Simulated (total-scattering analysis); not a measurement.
# Which pairs make the peaks of G(r)? The case of disordered SiO₂

576 atoms of disordered SiO₂ at 2800 K were simulated by classical molecular dynamics, Morse and Coulomb pair potential with partial charges (Pedone, Malavasi, Menziani, Cormack and Segre, J. Phys. Chem. B 110, 11780 (2006)). The density is 2.33 g/cm³. All curves are averages over 5.2 ps.

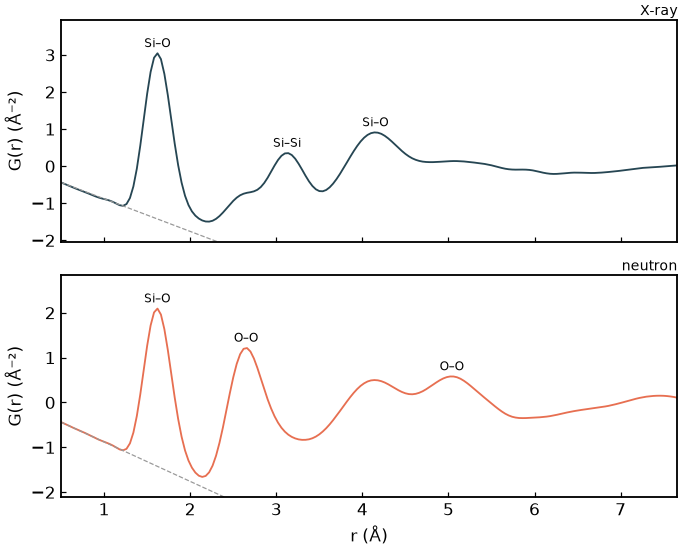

In the X-ray curve the peak at 1.62 Å comes mainly from Si–O pairs, that at 3.12 Å from Si–Si pairs and that at 4.15 Å from Si–O pairs. In the neutron curve the peak at 1.62 Å comes mainly from Si–O pairs, that at 2.65 Å from O–O pairs and that at 5.04 Å from O–O pairs. X-rays bring out Si–Si (22 % of their weight at Q = 0, 7 % for neutrons), neutrons O–O (54 % against 28 %). The dashed line is −4πρ₀r, with 0.0700 atoms per Å³; G(r) runs along it at small r, where there are no pairs. The curves include the broadening of a measurement up to Q = 20 Å⁻¹ with a Lorch window.

Cost of the run (LAMMPS, dynamics of 58198 steps in all, SiO2, 576 atoms): 3.6 min of wall time on 1 thread of Arm Neoverse V1, shared host.
